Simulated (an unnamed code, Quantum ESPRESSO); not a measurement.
# KF (Pm-3m): faulty phonon inputs

Aim: a sound run on KF (Pm-3m), then inputs with one fault each.

Method: DFT LDA, scalar-relativistic, plane waves, JTH PAW pseudopotentials, in Quantum ESPRESSO 7.5.

**1. Starting point**

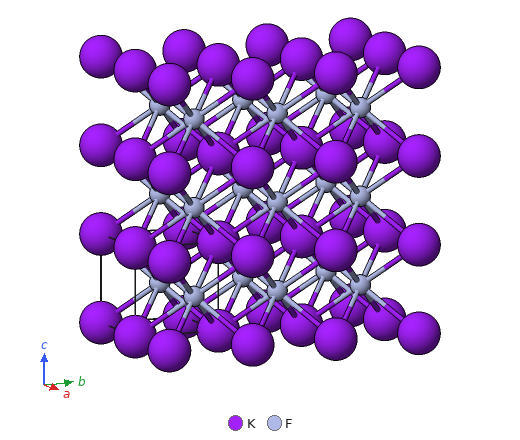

Start, viewed slightly off an axis; potassium purple, fluorine light blue. 2×3×3 cells are drawn. Some periodic images of atoms are drawn too.

**2. Ground state**

Perturbation theory inherits every error of the wavefunctions, so the threshold is set near the limit of the arithmetic. With a gap, occupations are fixed, which also allows the response to an electric field.

scf.in reads:

```
&control
   calculation = 'scf'
   prefix = 'x'
   outdir = './tmp'
   pseudo_dir = './pseudo'
   tprnfor = .true.
   tstress = .true.
/
&system
   ibrav = 1
   celldm(1) = 5.82293978
   nat = 2
   ntyp = 2
   ecutwfc = 50.0
   ecutrho = 250.0
   occupations = 'fixed'
   nbnd = 10
/
&electrons
   conv_thr = 1.0d-12
   mixing_beta = 0.7
   electron_maxstep = 100
/
ATOMIC_SPECIES
 K      39.0983  K.upf
 F      18.9984  F.upf
ATOMIC_POSITIONS crystal
 K      0.000000000   0.000000000   0.000000000
 F      0.500000000   0.500000000   0.500000000
K_POINTS automatic
 8 8 8 0 0 0
```

On the command line:

```
OMP_NUM_THREADS=1 mpirun -n 2 pw.x -nk 2 -in scf.in > scf.out
```

The log of the run:

```text
[banners, grids, parts of the stress and lines that vanish by symmetry left out]
Program PWSCF v.7.5
     file K.upf: wavefunction(s)  3S 4S 3P 4P 0D renormalized
     file F.upf: wavefunction(s)  0S 2P 0P renormalized
[...]
kinetic-energy cutoff     =      50.0000  Ry
     charge density cutoff     =     250.0000  Ry
     scf convergence threshold =      1.0E-12
[...]
Exchange-correlation= SLA PW NOGX NOGC
                           (   1   4   0   0   0   0   0)
[...]
48 Sym. Ops., with inversion, found
[...]
number of k points=    35
[...]
End of self-consistent calculation
[...]
highest occupied, lowest unoccupied level (ev):     3.7183   10.9405
!    total energy              =    -168.37421492 Ry
[...]
convergence has been achieved in  14 iterations
[...]
atom    1 type  1   force =     0.00000000    0.00000000    0.00000000
     atom    2 type  2   force =     0.00000000    0.00000000    0.00000000
     Total force =     0.000000     Total SCF correction =     0.000000
[...]
total   stress  (Ry/bohr**3)                   (kbar)     P=        1.83
[...]
XML data file, charge density, pseudopotentials, collected wavefunctions

   JOB DONE.
```

It took 5.6 s on 2 MPI ranks of Arm Neoverse V2, shared host.

This step gave:

```
volume per atom   : 14.63 Å³
pressure          : 0.1830 GPa
gap on the k-mesh : 7.222 eV
```

The cell stands at 0.18 GPa, close enough for phonons.

**3. Linear response on the mesh**

Linear response treats each wavevector in the unit cell, with no supercell; the 4×4×4 mesh fixes the range of the force constants to be had.

ph.in reads:

```
phonons
&inputph
   prefix = 'x'
   outdir = './tmp'
   fildyn = 'x.dyn'
   tr2_ph = 1.0d-18
   epsil = .true.
   ldisp = .true.
   nq1 = 4
   nq2 = 4
   nq3 = 4
/
```

On the command line:

```
OMP_NUM_THREADS=1 mpirun -n 2 ph.x -nk 2 -in ph.in > ph.out
```

The log of the run:

```text
[banners, grids, parts of the stress and lines that vanish by symmetry left out]
[banner, memory and clock lines left out]
Program PHONON v.7.5

[...]
Exchange-correlation= PW
                           (   1   4   0   0   0   0   0)
[...]
(  10 q-points):
[...]
kinetic-energy cut-off    =      50.0000  Ry
     charge density cut-off    =     250.0000  Ry
     convergence threshold     =      1.0E-18
[...]
Exchange-correlation= PW
                           (   1   4   0   0   0   0   0)
[...]
q = (   0.0000000   0.0000000   0.0000000 )
     49 Sym.Ops. (with q -> -q+G )
     G cutoff =  214.7162  (  13205 G-vectors)     FFT grid: ( 30, 30, 30)
     G cutoff =  171.7730  (   9435 G-vectors)  smooth grid: ( 27, 27, 27)
     number of k points=    35
[...]
Mode symmetry, O_h (m-3m)  point group:
[...]
Dielectric constant
[...]
End of electric fields calculation
          Dielectric constant in cartesian axis
          (       2.309447499      -0.000000000       0.000000000 )
          (       0.000000000       2.309447499      -0.000000000 )
          (       0.000000000       0.000000000       2.309447499 )
          Effective charges (d Force / dE) in cartesian axis without acoustic sum rule applied (asr)
           atom    1  K     Mean Z*:        1.19145
      Ex  (        1.19145        0.00000       -0.00000 )
      Ey  (        0.00000        1.19145       -0.00000 )
      Ez  (       -0.00000        0.00000        1.19145 )
           atom    2  F     Mean Z*:       -1.19259
      Ex  (       -1.19259        0.00000        0.00000 )
      Ey  (        0.00000       -1.19259       -0.00000 )
      Ez  (        0.00000        0.00000       -1.19259 )
          Effective charges Sum: Mean:       -0.00114
[...]
Effective charges (d Force / dE) in cartesian axis with asr applied:
           atom    1  K     Mean Z*:        1.19202
[...]
atom    2  F     Mean Z*:       -1.19202
[...]
Representation #   1 modes #   1   2   3
[...]
End of self-consistent calculation
     Convergence has been achieved
     Representation #   2 modes #   4   5   6
[...]
End of self-consistent calculation
     Convergence has been achieved
[...]
Dielectric constant in cartesian axis
          (       2.309447499      -0.000000000       0.000000000 )
          (       0.000000000       2.309447499      -0.000000000 )
          (       0.000000000       0.000000000       2.309447499 )
          Effective charges (d Force / dE) in cartesian axis without acoustic sum rule applied (asr)
           atom    1  K     Mean Z*:        1.19145
      Ex  (        1.19145        0.00000       -0.00000 )
      Ey  (        0.00000        1.19145       -0.00000 )
      Ez  (       -0.00000        0.00000        1.19145 )
           atom    2  F     Mean Z*:       -1.19259
      Ex  (       -1.19259        0.00000        0.00000 )
      Ey  (        0.00000       -1.19259       -0.00000 )
      Ez  (        0.00000        0.00000       -1.19259 )
          Effective charges Sum: Mean:       -0.00114
[...]
Effective charges (d Force / dE) in cartesian axis with asr applied:
           atom    1  K     Mean Z*:        1.19202
[...]
atom    2  F     Mean Z*:       -1.19202
[...]
Effective charges (d P / du) in cartesian axis
[...]
q = (    0.000000000   0.000000000   0.000000000 )
[...]
freq (    1) =       0.109946 [THz] =       3.667398 [cm-1]
     freq (    2) =       0.109946 [THz] =       3.667398 [cm-1]
     freq (    3) =       0.109946 [THz] =       3.667398 [cm-1]
     freq (    4) =       5.617131 [THz] =     187.367306 [cm-1]
     freq (    5) =       5.617131 [THz] =     187.367306 [cm-1]
     freq (    6) =       5.617131 [THz] =     187.367306 [cm-1]
[...]
Mode symmetry, O_h (m-3m)  point group:
     freq (   1-   3) =          3.7  [cm-1]   --> T_1u G_15  G_4- I
     freq (   4-   6) =        187.4  [cm-1]   --> T_1u G_15  G_4- I
[...]
Mode symmetry, C_4v (4mm)  point group:
[...]
Representation #   1 mode #   1
[...]
End of self-consistent calculation
     Convergence has been achieved
     Representation #   2 mode #   2
[...]
End of self-consistent calculation
     Convergence has been achieved
     Representation #   3 modes #   3   4
[...]
Convergence has been achieved
     Representation #   4 modes #   5   6
[...]
Convergence has been achieved
[...]
q = (    0.000000000   0.000000000   0.250000000 )
[...]
freq (    1) =       1.781339 [THz] =      59.419061 [cm-1]
     freq (    2) =       1.781339 [THz] =      59.419061 [cm-1]
     freq (    3) =       4.601772 [THz] =     153.498582 [cm-1]
     freq (    4) =       5.281413 [THz] =     176.168979 [cm-1]
     freq (    5) =       5.281413 [THz] =     176.168979 [cm-1]
     freq (    6) =       9.829317 [THz] =     327.870708 [cm-1]
[...]
Mode symmetry, C_4v (4mm)  point group:
     freq (   1-   2) =         59.4  [cm-1]   --> E    G_5 D_5
     freq (   3-   3) =        153.5  [cm-1]   --> A_1  G_1 D_1
     freq (   4-   5) =        176.2  [cm-1]   --> E    G_5 D_5
     freq (   6-   6) =        327.9  [cm-1]   --> A_1  G_1 D_1
[...]
Mode symmetry, D_4h(4/mmm) point group:
[...]
Representation #   1 mode #   1
[...]
Convergence has been achieved
     Representation #   2 modes #   2   3
[...]
Convergence has been achieved
     Representation #   3 mode #   4
[...]
Convergence has been achieved
     Representation #   4 modes #   5   6
[...]
Convergence has been achieved
[...]
q = (    0.000000000   0.000000000  -0.500000000 )
[...]
freq (    1) =       2.730048 [THz] =      91.064592 [cm-1]
     freq (    2) =       2.730048 [THz] =      91.064592 [cm-1]
[...]
Mode symmetry, D_4h(4/mmm) point group:
     freq (   1-   2) =         91.1  [cm-1]   --> E_u  X_5' M_5'
     freq (   3-   4) =        160.5  [cm-1]   --> E_g  X_5  M_5
     freq (   5-   5) =        238.0  [cm-1]   --> A_2u X_4' M_4'
     freq (   6-   6) =        298.4  [cm-1]   --> A_1g X_1  M_1
[...]
Mode symmetry, C_2v (mm2)  point group:
[...]
Convergence has been achieved
[...]
Convergence has been achieved
[...]
Convergence has been achieved
[...]
Convergence has been achieved
[...]
q = (    0.000000000   0.250000000   0.250000000 )
[...]
Mode symmetry, C_2v (mm2)  point group:
     freq (   1-   1) =         69.5  [cm-1]   --> B_1  D_3  S_3
     freq (   2-   2) =        132.2  [cm-1]   --> B_2  D_4  S_4
     freq (   3-   3) =        165.7  [cm-1]   --> B_1  D_3  S_3
     freq (   4-   4) =        168.5  [cm-1]   --> A_1  D_1  S_1
     freq (   5-   5) =        213.8  [cm-1]   --> B_2  D_4  S_4
     freq (   6-   6) =        284.5  [cm-1]   --> A_1  D_1  S_1
[...]
Mode symmetry, C_2v (mm2)  point group:
[...]
q = (    0.000000000   0.250000000  -0.500000000 )
[...]
Mode symmetry, C_2v (mm2)  point group:
     freq (   1-   1) =         82.4  [cm-1]   --> B_1  D_3  S_3
     freq (   2-   2) =        152.6  [cm-1]   --> A_2  D_2  S_2
     freq (   3-   3) =        154.4  [cm-1]   --> A_1  D_1  S_1
     freq (   4-   4) =        196.2  [cm-1]   --> B_2  D_4  S_4
     freq (   5-   5) =        219.9  [cm-1]   --> B_2  D_4  S_4
     freq (   6-   6) =        264.5  [cm-1]   --> A_1  D_1  S_1
[...]
Mode symmetry, D_4h(4/mmm) point group:
[...]
q = (    0.000000000  -0.500000000  -0.500000000 )
[...]
Mode symmetry, D_4h(4/mmm) point group:
     freq (   1-   1) =         72.8  [cm-1]   --> A_2u X_4' M_4'
     freq (   2-   2) =        144.2  [cm-1]   --> B_1u X_2' M_2'
     freq (   3-   4) =        184.5  [cm-1]   --> E_u  X_5' M_5'
     freq (   5-   6) =        236.9  [cm-1]   --> E_u  X_5' M_5'
[...]
Mode symmetry, C_3v (3m)   point group:
[...]
q = (    0.250000000   0.250000000   0.250000000 )
[...]
Mode symmetry, C_3v (3m)   point group:
     freq (   1-   2) =        136.3  [cm-1]   --> E    L_3
     freq (   3-   3) =        169.3  [cm-1]   --> A_1  L_1
     freq (   4-   5) =        207.3  [cm-1]   --> E    L_3
     freq (   6-   6) =        252.2  [cm-1]   --> A_1  L_1
[...]
Mode symmetry, C_2v (mm2)  point group:
[...]
Convergence has been achieved
[...]
Convergence has been achieved
[...]
q = (    0.250000000   0.250000000  -0.500000000 )
[...]
Mode symmetry, C_2v (mm2)  point group:
     freq (   1-   1) =        140.5  [cm-1]   --> B_1  D_3  S_3
     freq (   2-   2) =        150.9  [cm-1]   --> A_1  D_1  S_1
     freq (   3-   3) =        190.1  [cm-1]   --> B_2  D_4  S_4
     freq (   4-   4) =        200.5  [cm-1]   --> A_2  D_2  S_2
     freq (   5-   5) =        207.9  [cm-1]   --> B_2  D_4  S_4
     freq (   6-   6) =        247.7  [cm-1]   --> A_1  D_1  S_1
[...]
Mode symmetry, C_4v (4mm)  point group:
[...]
Representation #   1 mode #   1
[...]
Convergence has been achieved
     Representation #   2 mode #   2
[...]
Convergence has been achieved
     Representation #   3 modes #   3   4
[...]
Convergence has been achieved
     Representation #   4 modes #   5   6
[...]
Convergence has been achieved
[...]
q = (    0.250000000  -0.500000000  -0.500000000 )
[...]
freq (    5) =       7.034780 [THz] =     234.654988 [cm-1]
     freq (    6) =       7.034780 [THz] =     234.654988 [cm-1]
[...]
Mode symmetry, C_4v (4mm)  point group:
     freq (   1-   1) =        137.1  [cm-1]   --> A_1  G_1 D_1
     freq (   2-   3) =        181.2  [cm-1]   --> E    G_5 D_5
     freq (   4-   4) =        197.8  [cm-1]   --> B_2  G_4 D_2'
     freq (   5-   6) =        234.7  [cm-1]   --> E    G_5 D_5
[...]
Mode symmetry, O_h (m-3m)  point group:
[...]
Representation #   1 modes #   1   2   3
[...]
End of self-consistent calculation
     Convergence has been achieved
     Representation #   2 modes #   4   5   6
[...]
End of self-consistent calculation
     Convergence has been achieved
[...]
q = (   -0.500000000  -0.500000000  -0.500000000 )
[...]
freq (    1) =       5.295722 [THz] =     176.646272 [cm-1]
     freq (    2) =       5.295722 [THz] =     176.646272 [cm-1]
     freq (    3) =       5.295722 [THz] =     176.646272 [cm-1]
     freq (    4) =       6.997526 [THz] =     233.412340 [cm-1]
     freq (    5) =       6.997526 [THz] =     233.412340 [cm-1]
     freq (    6) =       6.997526 [THz] =     233.412340 [cm-1]
[...]
Mode symmetry, O_h (m-3m)  point group:
     freq (   1-   3) =        176.6  [cm-1]   --> T_1u G_15  G_4-
     freq (   4-   6) =        233.4  [cm-1]   --> T_2g G_25' G_5+
```

Wall time 25 min (2 MPI ranks).

This step gave:

```yaml
miss_of_the_charge_sum_rule: 0.001140 e
largest_acoustic_frequency_at_the_zone_centre_before_the_sum_rule: 3.67 cm⁻¹
highest_optical_zone_centre_mode_no_lo_to_term: 187.4 cm⁻¹
lowest_optical_zone_centre_mode: 187.4 cm⁻¹
mean_high_frequency_dielectric_constant: 2.309
largest_born_charge_in_size_third_of_the_trace: 1.193 e
lowest_mode_on_the_q_mesh_acoustic_ones_at_the_zone_centre_apart: 59.42 cm⁻¹
```

Frequencies (cm⁻¹) at each irreducible wavevector; negative means imaginary. Frequencies by wavevector:

| q (fractions) | star | mode 1 | mode 2 | mode 3 | mode 4 | mode 5 | mode 6 |
| --- | --- | --- | --- | --- | --- | --- | --- |
| 0 0 0 | 1 | 3.67 | 3.67 | 3.67 | 187.4 | 187.4 | 187.4 |
| 0 0 0.25 | 6 | 59.42 | 59.42 | 153.5 | 176.2 | 176.2 | 327.9 |
| 0 0 -0.5 | 3 | 91.06 | 91.06 | 160.5 | 160.5 | 238 | 298.4 |
| 0 0.25 0.25 | 12 | 69.53 | 132.2 | 165.7 | 168.5 | 213.8 | 284.5 |
| 0 0.25 -0.5 | 12 | 82.43 | 152.6 | 154.4 | 196.2 | 219.9 | 264.5 |
| 0 -0.5 -0.5 | 3 | 72.8 | 144.2 | 184.5 | 184.5 | 236.9 | 236.9 |
| 0.25 0.25 0.25 | 8 | 136.3 | 136.3 | 169.2 | 207.3 | 207.3 | 252.2 |
| 0.25 0.25 -0.5 | 12 | 140.5 | 150.9 | 190.1 | 200.5 | 207.9 | 247.7 |
| 0.25 -0.5 -0.5 | 6 | 137.1 | 181.2 | 181.2 | 197.8 | 234.7 | 234.7 |
| -0.5 -0.5 -0.5 | 1 | 176.7 | 176.7 | 176.7 | 233.4 | 233.4 | 233.4 |

Optical modes; normalised displacements of the dynamical-matrix file. Modes at Γ, with each element's share of the kinetic energy:

| mode | frequency (cm⁻¹) | symmetry | K % | F % |
| --- | --- | --- | --- | --- |
| 1 | 187.4 | T1u | 33 | 67 |
| 2 | 187.4 | T1u | 33 | 67 |
| 3 | 187.4 | T1u | 33 | 67 |

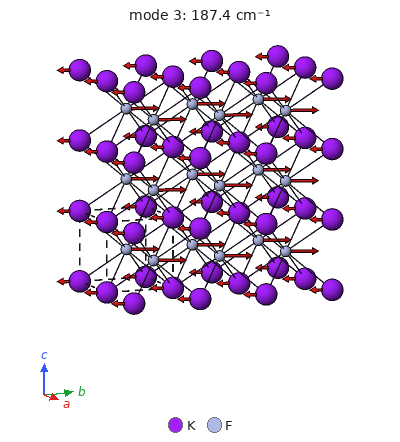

Displacement patterns of mode 3 at Γ; arrows are exaggerated. 2×3×3 cells are drawn. Some periodic images of atoms are drawn too.

Born charge (rows field, columns displacement), before the sum rule (e), principal values of the symmetric part by kind of site:

| atom | atoms with these values | low | middle | high | mean |
| --- | --- | --- | --- | --- | --- |
| K1 | 1 | 1.19 | 1.19 | 1.19 | 1.19 |
| F2 | 1 | -1.19 | -1.19 | -1.19 | -1.19 |

In full for K1:

```
1.19 0.00 0.00
0.00 1.19 0.00
0.00 0.00 1.19
```

High-frequency dielectric tensor:

```
2.31 0.00 0.00
0.00 2.31 0.00
0.00 0.00 2.31
```

The acoustic modes at Γ come out as far as 3.7 cm⁻¹ from zero, where they should vanish, a small numerical error; the Born charges miss their sum rule by 0.0011 e, which is good.

**4. Self-consistent run for the response: a ground state far from converged**

A fault is put into the input on purpose.

scf.in: that of step 2 with these lines changed.

```diff
@@ -19,5 +19,5 @@
 &electrons
-   conv_thr = 1.0d-12
+   conv_thr = 0.001
    mixing_beta = 0.7
-   electron_maxstep = 100
+   electron_maxstep = 60
 /
```

On the command line:

```
OMP_NUM_THREADS=1 mpirun -n 2 pw.x -nk 2 -in scf.in > scf.out
```

The log of the run:

```text
[banners, grids, parts of the stress and lines that vanish by symmetry left out]
[banner, memory and clock lines left out]
Program PWSCF v.7.5

[...]
kinetic-energy cutoff     =      50.0000  Ry
     charge density cutoff     =     250.0000  Ry
     scf convergence threshold =      1.0E-03
[...]
Exchange-correlation= SLA PW NOGX NOGC
                           (   1   4   0   0   0   0   0)
[...]
48 Sym. Ops., with inversion, found
[...]
number of k points=    35
[...]
End of self-consistent calculation
[...]
highest occupied, lowest unoccupied level (ev):     3.6946   10.9367
!    total energy              =    -168.37417338 Ry
[...]
convergence has been achieved in   5 iterations
[...]
atom    1 type  1   force =     0.00000000    0.00000000    0.00000000
     atom    2 type  2   force =     0.00000000    0.00000000    0.00000000
     Total force =     0.000000     Total SCF correction =     0.000000
[...]
total   stress  (Ry/bohr**3)                   (kbar)     P=       32.36
[...]
XML data file, charge density, pseudopotentials, collected wavefunctions
```

It took 3.1 s on 2 MPI ranks.

The program raised no error, yet the settings are not those of a careful run.

The fault: a ground state far from converged; the pressure is 3.236 GPa against 0.1830 GPa in the sound run.

Errors of the wavefunctions pass into the response; the ground state has to be converged as tightly as in the sound run.

**5. Results**

| Quantity | Value |
| --- | --- |
| A ground state far from converged (pw.x) | ran to the end; the pressure is 3.236 GPa against 0.1830 GPa in the sound run |

What this shows: It runs on without an error for a ground state far from converged; there the results, not the exit status, have to be read.

[Host names and launcher messages were left out of these logs when they were recorded.]

[Logs are printed without paths, hosts, clocks, repeated set-up lines and the standing remarks that a program may print on its own settings, such as how far it seeks lower states.]

[Hosts, paths, dates, database ids (printed as entryN), source tags and the programs' standing remarks are cut or masked in the printed files.]
